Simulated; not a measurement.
# How the atoms sit in RhSi

RhSi (space group Pmma, No. 51); a = 8.522 Å, b = 2.780 Å and c = 4.309 Å. The picture shows the structure after relaxing cell and atoms with PBEsol.

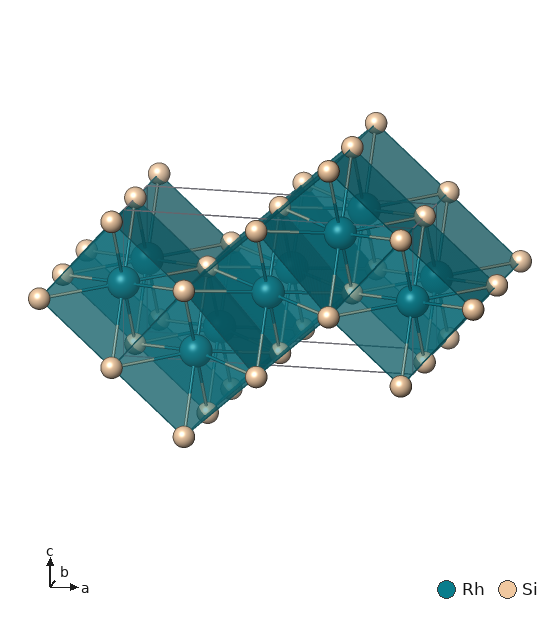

The Rh atoms sit inside the shaded polyhedra. The frame is the conventional cell. Atoms beyond the cell are drawn where they complete the neighbours of those inside.

Each Rh has eight Si neighbours, 2.54–2.59 Å away, at the corners of a distorted cube. The RhSi₈ cubes share faces, edges and corners with one another. Each Si is bound to eight Rh. The bonds link all atoms into one three-dimensional net.

With 4 formula units in a cell of 102.1 Å³ the density is 8.52 g/cm³. The run says nothing on whether this crystal structure is the stable one.

The run (cell relaxation, PBEsol, SiRh, 8 atoms, k-mesh 12×8×4, cutoff 420 eV) took 85 s on 4 threads of Arm Neoverse V1, shared host.
